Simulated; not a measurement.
**Whose spectrum is this?**

Method: LDA, independent particles, without spin-orbit coupling, line width 0.1 eV (Gaussian); metals get a typed carrier damping. The response is along the first axis of the cell.

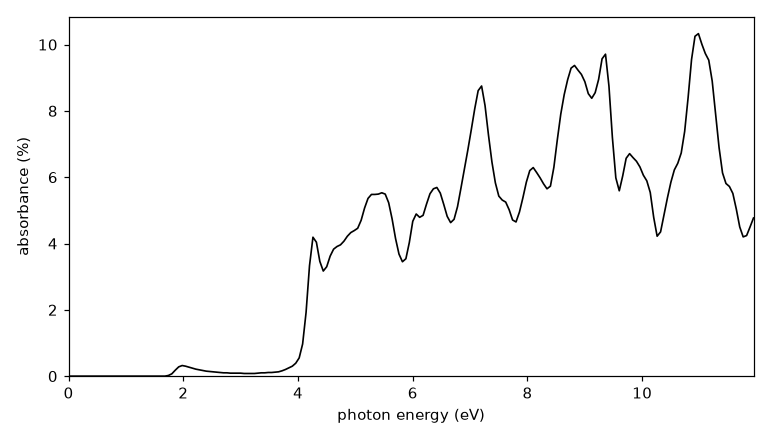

To which candidate does it belong?
A. H2RuO2 sheet (P-3m1)
B. CdH2S2 sheet (C2)
C. CaH2SO sheet (P3m1)

C. CaH2SO sheet (P3m1): least direct gap 1.86 eV, static polarisability 1.18 Å, strongest peak along the first axis at 10.96 eV. The others: H2RuO2 sheet (P-3m1), least direct gap 0.85 eV, static polarisability 2.70 Å, strongest peak along the first axis at 6.51 eV; CdH2S2 sheet (C2), least direct gap 2.33 eV, static polarisability 2.12 Å, strongest peak along the first axis at 5.04 eV.

Cells made by substitution are models, which may or may not match a known phase.

Wall times in the study that this comes from, which may hold more runs than are used here (5 atoms, cutoff 420 eV), all on 4 threads of AMD EPYC 9R45 (Zen 5), shared host:

| run | level | formula | k-mesh | dense mesh | wall time |
| --- | --- | --- | --- | --- | --- |
| cell relaxation | PBE | CaH2SO | 8×8×1 | – | 7.3 s |
| SCF and bands | PBE | CaH2SO | 8×8×1 | – | 4 s |
| SCF and optical response | LDA | CaH2SO | 8×8×1 | 12×12×1 | 19 s |
| cell relaxation | PBE | H2RuO2 | 9×9×1 | – | 2.3 s |
| SCF and bands | PBE | H2RuO2 | 9×9×1 | – | 0.75 s |
| SCF and optical response | LDA | H2RuO2 | 9×9×1 | 12×12×1 | 4.9 s |
| cell relaxation | PBE | CdH2S2 | 7×7×1 | – | 16 s |
| SCF and bands | PBE | CdH2S2 | 7×7×1 | – | 2.7 s |
| SCF and optical response | LDA | CdH2S2 | 7×7×1 | 10×10×1 | 15 s |
